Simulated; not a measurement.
## Dielectric function and optical constants of CsPbBr3: ground state and bands

DFT, r2SCAN, plane-wave PAW, default files, scalar-relativistic, ground state.

First the ground state: is it a metal or has it a gap?

input.yaml

```yaml
crystal:
  lattice:
    - [5.87, 0.0, 0.0]
    - [0.0, 5.87, 0.0]
    - [0.0, 0.0, 5.87]
  atoms:
    - { symbol: Pb, position: [0.5, 0.5, 0.5] }
    - { symbol: Cs, position: [0.0, 0.0, 0.0] }
    - { symbol: Br, position: [0.5, 0.5, 0.0] }
    - { symbol: Br, position: [0.5, 0.0, 0.5] }
    - { symbol: Br, position: [0.0, 0.5, 0.5] }
kpoints:
  mp_grid: { grid: [4, 4, 4] }
  band_path:
    path:
      - [[0.0, 0.0, 0.0], [0.0, 0.5, 0.0], [0.5, 0.5, 0.0], [0.0, 0.0, 0.0], [0.5, 0.5, 0.5], [0.0, 0.5, 0.0]]
      - [[0.5, 0.5, 0.0], [0.5, 0.5, 0.5]]
    npoints: 8
scf:
  occupations: { method: fermi_dirac, width: 0.05 }
  n_extra_bands: 9
hamiltonian:
  xc: r2scan
  pseudopotentials: { kind: paw }
output:
  forces: true
  stress: true
  populations: true
  write_bands: true
```

Run with:

```sh
$ dft run input.yaml --threads 4 --pin off --max-ram 8192MiB --backend cpu --events-out ev --progress --plain --runs-dir out
```

Before running it: what should come out for the electronic bands?

The 44 valence electrons fill 22 bands exactly, which allows a gap.

This step gave:

```
gap on the k-mesh            : 1.889 eV
volume                       : 202.3 Å³
gap on the path              : 1.889 eV
least direct gap on the path : 1.889 eV
```

The electronic bands at the labelled points (eV, zero at the Fermi level; v1 is the highest filled band, c1 the lowest empty one):

```csv
point,v4,v3,v2,v1,c1,c2,c3,c4
Γ,-3.28,-3.16,-3.16,-3.16,2.54,3.51,3.51,4.34
X,-3.40,-3.27,-3.27,-2.46,2.02,3.98,4.54,4.56
M,-3.50,-3.38,-2.79,-1.67,1.52,1.52,4.34,4.73
Γ,-3.28,-3.16,-3.16,-3.16,2.54,3.51,3.51,4.34
R,-2.78,-2.78,-2.78,-0.92,0.97,0.97,0.97,4.11
X,-3.40,-3.27,-3.27,-2.46,2.02,3.98,4.54,4.56
jump to M,-3.50,-3.38,-2.79,-1.67,1.52,1.52,4.34,4.73
R,-2.78,-2.78,-2.78,-0.92,0.97,0.97,0.97,4.11
```

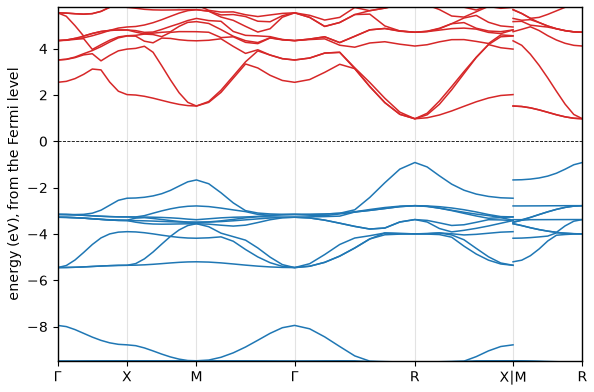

Electronic bands along the path; lines of filled and empty bands in two colours.

Run time: 5.7 s on 4 threads of Arm Neoverse V2, shared host (SCF and bands, r2SCAN, CsPbBr3, 5 atoms, k-mesh 4×4×4, cutoff 500 eV).

[Logs are printed without paths, hosts, clocks, repeated set-up lines and the standing remarks that a program may print on its own settings, such as how far it seeks lower states.]

[Hosts, paths, dates, database ids (printed as entryN), source tags and the programs' standing remarks are cut or masked in the printed files.]
